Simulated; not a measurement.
Single-point calculation, with input and output: C20H4Si21 (part 1 of 2)

The run: single-point calculation of C20H4Si21 (slab, 45 atoms in the cell). Method and program: DFT, PBE, dispersion d3bj, plane waves, PAW, no spin polarisation.

The structure derives from an entry of the Crystallography Open Database.

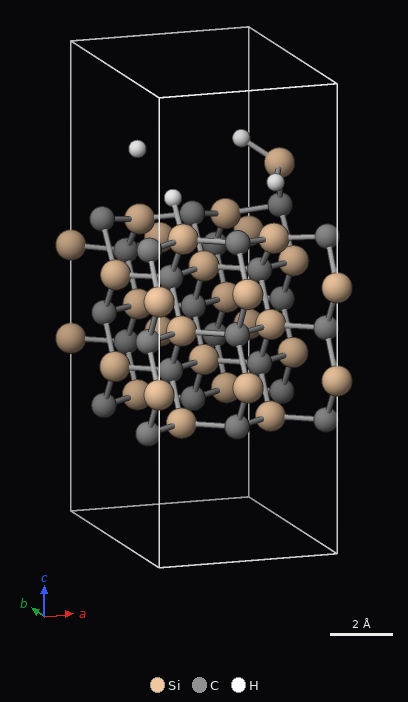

The input geometry (ball-and-stick view of the cell of the calculation, with the vacuum cut short, seen slightly off an axis). An atom can appear more than once, as a periodic image.

**The input**
```yaml
crystal:
  lattice:
    - [6.1499993419, 0.0, 0.0]
    - [0.0, 8.697412478, 0.0]
    - [0.0, 0.0, 27.1361891541]
  atoms:
    - { symbol: Si, position: [0.25, 0.75, 0.3132348449] }
    - { symbol: Si, position: [0.25, 0.25, 0.3132348449] }
    - { symbol: Si, position: [0.75, 0.75, 0.3132348449] }
    - { symbol: Si, position: [0.75, 0.25, 0.3132348449] }
    - { symbol: C, position: [0.5, 0.125, 0.3132348449] }
    - { symbol: C, position: [0.5, 0.625, 0.3132348449] }
    - { symbol: C, position: [0.0, 0.125, 0.3132348449] }
    - { symbol: C, position: [0.0, 0.625, 0.3132348449] }
    - { symbol: Si, position: [0.5, 0.5, 0.3698934946] }
    - { symbol: Si, position: [0.5, 0.0, 0.3698934946] }
    - { symbol: Si, position: [0.0, 0.5, 0.3698934946] }
    - { symbol: Si, position: [0.0, 0.0, 0.3698934946] }
    - { symbol: C, position: [0.75, 0.875, 0.3698934946] }
    - { symbol: C, position: [0.75, 0.375, 0.3698934946] }
    - { symbol: C, position: [0.25, 0.875, 0.3698934946] }
    - { symbol: C, position: [0.25, 0.375, 0.3698934946] }
    - { symbol: Si, position: [0.7494389388, 0.2465798785, 0.4265877854] }
    - { symbol: Si, position: [0.7487311858, 0.7453539657, 0.425215521] }
    - { symbol: Si, position: [0.2495306815, 0.2479425598, 0.4269768193] }
    - { symbol: Si, position: [0.2515257994, 0.74530578, 0.4256216894] }
    - { symbol: C, position: [-0.0001586031, 0.6226999394, 0.4277752533] }
    - { symbol: C, position: [-7.81645e-05, 0.1234946607, 0.4267584281] }
    - { symbol: C, position: [0.5005647718, 0.6207083245, 0.4274477061] }
    - { symbol: C, position: [0.4987101339, 0.1231331467, 0.4270239123] }
    - { symbol: Si, position: [0.0006444782, 0.0009641582, 0.4847384117] }
    - { symbol: Si, position: [0.0007495194, 0.4936453914, 0.4835567651] }
    - { symbol: Si, position: [0.4991070854, 0.0015022501, 0.4852623923] }
    - { symbol: Si, position: [0.497855578, 0.4961648623, 0.4856729182] }
    - { symbol: C, position: [0.2495250715, 0.373260344, 0.4845607812] }
    - { symbol: C, position: [0.2480747101, 0.8749251283, 0.4826040292] }
    - { symbol: C, position: [0.749811816, 0.3741400663, 0.4854099038] }
    - { symbol: C, position: [0.7503347514, 0.8773832083, 0.4813140992] }
    - { symbol: Si, position: [0.253367136, 0.7310612185, 0.5314596799] }
    - { symbol: Si, position: [0.2516280842, 0.2351151758, 0.5412360273] }
    - { symbol: Si, position: [0.7376027991, 0.7345425136, 0.5294055526] }
    - { symbol: Si, position: [0.7539507597, 0.219432572, 0.5347301592] }
    - { symbol: C, position: [0.5016502067, 0.1211619718, 0.5404511402] }
    - { symbol: C, position: [0.4976028926, 0.6277698011, 0.5414290465] }
    - { symbol: C, position: [0.0042489347, 0.1188785682, 0.5398680447] }
    - { symbol: C, position: [-0.0073086201, 0.6306318746, 0.5430213189] }
    - { symbol: H, position: [0.2471497641, 0.3411794006, 0.5847171895] }
    - { symbol: Si, position: [-0.0615074074, 0.5275961935, 0.6030584194] }
    - { symbol: H, position: [-0.1619697441, 0.36945903, 0.5917830437] }
    - { symbol: H, position: [0.1334345314, 0.5142158789, 0.6350907765] }
    - { symbol: H, position: [-0.2347804299, 0.6115804121, 0.6305348516] }
basis:
  ecutwfc: "250 eV"
kpoints:
  mp_grid: { grid: [5, 3, 1] }
hamiltonian:
  xc: pbe
  dispersion: d3bj
scf:
  occupations: { method: gaussian, width: 0.05 }
output:
  forces: true
  eigenvalues: true
efield:
  axis: 3
  dipole_correction: true
  ramp_width: 0.04
```

Hardware: 4 threads of Arm Neoverse V2, 24 GiB of memory available, shared host.

Command:
```bash
dft run input.yaml --threads 4 --pin off --max-ram 10240MiB --backend cpu --events-out ev --progress --plain --runs-dir out
```

**Output**
```
Warning: basis.ecutwfc = 250 eV is below the records' recommended 420 eV, and the density's cutoff is lower with it unless basis.ecutrho_ratio is high enough to keep the records' density cutoff: compare with a run at a higher cutoff
Engine: dft, aarch64-unknown-linux-gnu
Pseudopotentials: kind: paw
Pseudopotential: Si, paw, valence charge 4, recommended cutoff 420 eV (normal), Si.paw
Pseudopotential: C, paw, valence charge 4, recommended cutoff 420 eV (normal), C.paw
Pseudopotential: H, paw, valence charge 1, recommended cutoff 420 eV (normal), H.paw
Functional definition: PBE
  parameter kappa = 0.804
  parameter beta = 0.06672455060314922
  exchange = pbe_x(kappa = kappa, mu = beta*pi^2/3)
  correlation = pbe_c(beta = beta)
Crystal: 45 atoms, lattice volume = 1451.490 Å³
Basis set: ecut = 250 eV, 13037 PW (Γ), exchange–correlation on 64×90×288 points (8 copies of the dense FFT grid, shifted against one another)
Bands: 129, of which v1, the nominal top of the filled ones, is band 84 counted from 1 (83 counted from 0)
Symmetry: 1 space group operations
Space group: P1 (ITA 1), of the structure as read, at distance tolerance 1.1e-4 Å
k-points: 8 of 15 (time reversal used)
Non-local potential: Si, projectors of the file, l = 0: 2, l = 1: 2, l = 2: 2
Non-local potential: C, projectors of the file, l = 0: 2, l = 1: 2, l = 2: 1
Non-local potential: H, projectors of the file, l = 0: 2, l = 1: 1
PAW form: soft (Blöchl's): semilocal exchange-correlation on the pseudo side does not see the compensation charge
PAW one-centre angular grid: Si, 110 points (default); XC on 64 Gauss nodes
PAW one-centre angular grid: C, 110 points (default); XC on 64 Gauss nodes
PAW one-centre angular grid: H, 110 points (default); XC on 64 Gauss nodes
Initial density: superposition of atomic densities (neutral atoms: chi_scale 0, normalization atom), corrected by the library's trained network
Initial wavefunctions: pseudopotential atomic-orbital guess
Functional: x = pbe(κ = 0.804, μ = 0.2195149727645171), c = pbe(β = 0.06672455060314922)
SCF iter   1: F=—  HF=-18421.078298 eV  |F-HF|=—  |Δ(HF+E_count)|=         —  Δρ=9.92e-3  dr2=9.50e-1  ethr=1.77e-3  p=0.129 e·Å  D=1.61e-2 V/Å  ΔV_dip=-0.44 eV  dr2_dipole=1.65e-2  V_vac-E_F(+/−)=4.50/4.93 eV  ⟨swp⟩=7.6  Hψ=5783  notcnv=0  defer=213
efield: sawtooth ramp at fractional position 0.9542 (placed from the atoms, in the widest stretch of the axis that holds none; the zero of the levels goes with the place), width 0.0400; the density the first Hamiltonian is built on has a dipole p = 0.129 e·Å; the dipole correction subtracts the counter field D = 1.61e-2 V/Å, which shifts the + side's vacuum level by -0.44 eV against the − side's; the planar-averaged density in the ramp window peaks in size at 5.4e-6 e/Å³
preconditioner: auto → LDOS  [insulator: Δε(μ)=0.057 eV  Ē_g=10.761 eV  σ=0.050 eV  W_gap=0.57  n_scr=174 (ndim 8)  ℏωp=12.6 eV  f_vac=0.607  D(μ)=3.34/eV (n_scr^D=4)  ε∞_Penn≈2.4  β→1.0]
SCF iter   2: F=—  HF=-18421.161775 eV  |F-HF|=—  |Δ(HF+E_count)|=   8.35e-2  Δρ=5.32e-3  dr2=6.26e-1  ethr=5.66e-4  p=0.140 e·Å  D=1.75e-2 V/Å  ΔV_dip=-0.47 eV  dr2_dipole=2.02e-3  V_vac-E_F(+/−)=4.44/4.91 eV  ⟨swp⟩=3.0  Hψ=1943  notcnv=0  defer=306
SCF iter   3: F=—  HF=-18421.010583 eV  |F-HF|=—  |Δ(HF+E_count)|=   1.51e-1  Δρ=1.68e-3  dr2=9.11e-2  ethr=3.73e-4  p=0.129 e·Å  D=1.61e-2 V/Å  ΔV_dip=-0.44 eV  dr2_dipole=2.67e-3  V_vac-E_F(+/−)=4.53/4.96 eV  ⟨swp⟩=2.8  Hψ=1469  notcnv=0  defer=306
SCF iter   4: F=—  HF=-18420.996693 eV  |F-HF|=—  |Δ(HF+E_count)|=   1.39e-2  Δρ=6.12e-4  dr2=1.25e-2  ethr=5.42e-5  p=0.123 e·Å  D=1.54e-2 V/Å  ΔV_dip=-0.42 eV  dr2_dipole=1.25e-3  V_vac-E_F(+/−)=4.54/4.96 eV  ⟨swp⟩=2.0  Hψ=1416  notcnv=0  defer=306
SCF iter   5: F=—  HF=-18420.995637 eV  |F-HF|=—  |Δ(HF+E_count)|=   1.06e-3  Δρ=2.56e-4  dr2=3.20e-3  ethr=7.42e-6  p=0.125 e·Å  D=1.56e-2 V/Å  ΔV_dip=-0.42 eV  dr2_dipole=6.40e-4  V_vac-E_F(+/−)=4.54/4.96 eV  ⟨swp⟩=2.2  Hψ=1534  notcnv=0  defer=300
SCF iter   6: F=—  HF=-18420.995925 eV  |F-HF|=—  |Δ(HF+E_count)|=   2.89e-4  Δρ=1.61e-4  dr2=1.22e-3  ethr=1.90e-6  p=0.124 e·Å  D=1.55e-2 V/Å  ΔV_dip=-0.42 eV  dr2_dipole=2.08e-4  V_vac-E_F(+/−)=4.55/4.97 eV  ⟨swp⟩=2.0  Hψ=1137  notcnv=0  defer=300
SCF iter   7: F=—  HF=-18420.996004 eV  |F-HF|=—  |Δ(HF+E_count)|=   7.81e-5  Δρ=8.67e-5  dr2=3.78e-4  ethr=7.26e-7  p=0.124 e·Å  D=1.54e-2 V/Å  ΔV_dip=-0.42 eV  dr2_dipole=7.33e-5  V_vac-E_F(+/−)=4.55/4.97 eV  ⟨swp⟩=2.1  Hψ=1232  notcnv=0  defer=300
SCF iter   8: F=—  HF=-18420.996055 eV  |F-HF|=—  |Δ(HF+E_count)|=   5.15e-5  Δρ=3.78e-5  dr2=5.41e-5  ethr=2.25e-7  p=0.123 e·Å  D=1.53e-2 V/Å  ΔV_dip=-0.41 eV  dr2_dipole=1.11e-5  V_vac-E_F(+/−)=4.55/4.97 eV  ⟨swp⟩=2.1  Hψ=1081  notcnv=0  defer=300
SCF iter   9: F=—  HF=-18420.998484 eV  |F-HF|=—  |Δ(HF+E_count)|=   2.43e-3  Δρ=1.78e-5  dr2=8.50e-6  ethr=3.22e-8  p=0.122 e·Å  D=1.52e-2 V/Å  ΔV_dip=-0.41 eV  dr2_dipole=8.20e-7  V_vac-E_F(+/−)=4.55/4.97 eV  ⟨swp⟩=2.0  Hψ=1589  notcnv=0  defer=300
SCF iter  10: F=—  HF=-18420.998488 eV  |F-HF|=—  |Δ(HF+E_count)|=   3.66e-6  Δρ=8.25e-6  dr2=1.66e-6  ethr=5.06e-9  p=0.122 e·Å  D=1.52e-2 V/Å  ΔV_dip=-0.41 eV  dr2_dipole=9.32e-8  V_vac-E_F(+/−)=4.55/4.96 eV  ⟨swp⟩=2.2  Hψ=1476  notcnv=0  defer=300
SCF iter  11: F=—  HF=-18420.998488 eV  |F-HF|=—  |Δ(HF+E_count)|=   3.02e-7  Δρ=3.75e-6  dr2=3.17e-7  ethr=9.88e-10  p=0.122 e·Å  D=1.52e-2 V/Å  ΔV_dip=-0.41 eV  dr2_dipole=1.87e-8  V_vac-E_F(+/−)=4.55/4.96 eV  ⟨swp⟩=2.0  Hψ=1320  notcnv=0  defer=300
SCF iter  12: F=-18420.998489 eV  HF=-18420.998488 eV  |F-HF|=3.59e-7  |Δ(HF+E_count)|=   2.13e-7  Δρ=1.76e-6  dr2=6.28e-8  ethr=5.95e-11  p=0.122 e·Å  D=1.52e-2 V/Å  ΔV_dip=-0.41 eV  dr2_dipole=1.37e-9  V_vac-E_F(+/−)=4.55/4.96 eV  ⟨swp⟩=41.2  Hψ=9502  notcnv=0
SCF 1 converged in 12 iterations: F = -18420.998489 eV  dr2 = 6.28e-8
  greatest PAW one-centre occupation: 0.656 electrons in one spin orbital (limit 2), on the C atom at site 37 (counted from 0), in its partial waves of l = 0
```

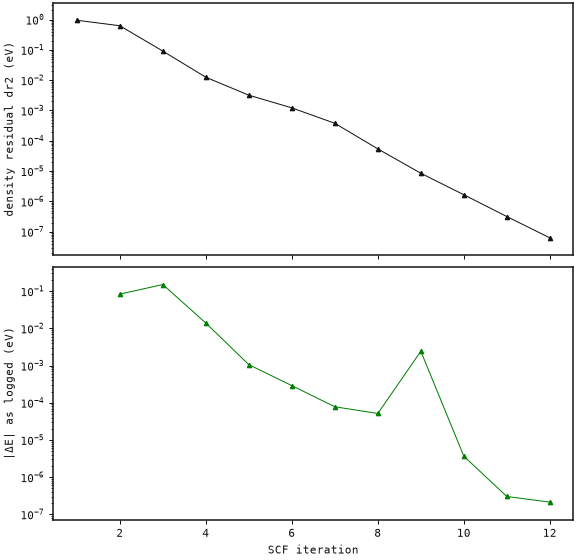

Convergence of the self-consistent field: density residual dr2 and size of the energy change against the SCF iteration. The residual falls at every step.

```
SCF converged after 12 iterations
Free energy (F): -18420.998489 eV
Harris-Foulkes:  -18420.998488 eV  (|F-HF|=3.59e-7)
Internal energy: -18420.990030 eV  (E = F + TS)
E sigma→0 (E₀):  -18420.994259 eV
Entropy (-TS):   -0.008459 eV (-0.188 meV/atom)
Fermi energy:    -0.233636 eV
Dipole field:    D = 0.015136 V/Å  (p = 0.121412 e·Å, saw-weighted, corrected)
Work function:   Φ+ = 4.5533 eV   Φ− = 4.9641 eV
Levels:          The Fermi level and band energies are counted from a zero that moves with the ramp; work functions are not
--- Per-component energies (eV) ---
  E_band       = -1119.440480
  E_kinetic    = 2769.530901
  E_local      = -106796.256019  (includes V_loc(G=0)·N_el)
  E_nonlocal   = 1035.945848
  E_hartree    = 52149.472789
  E_xc         = -2187.686112
  E_vxc        = -2261.170501  (∫ρ·V_xc dr)
  E_paw        = -12739.160123  (= ΣΔE_a)
  E_vpaw       = -169.145152  (= ΣTr[D̂ρ^β])
  E_aug_tail   = 0.011189  (compensation charges beyond the density's cutoff)
  E_efield     = 0.000919  (sawtooth field / dipole correction)
  E_vefield    = 2.709532  (∫n·V_field dr)
  E_ewald      = 47356.908031
  E_disp       = -9.757454  (pairwise vdW)
  E_smearing   = -0.008459  (= −TS)
  E_closure    = 0.000000  (closes the sum)
  Σ components = -18420.998489   (vs F -18420.998489, Δ=0.00e0)
```

Timing: the run behind this (45 atoms in its input) took 37 s on 4 threads of Arm Neoverse V2. The machine was shared, so the time is rough. The program was a development build.
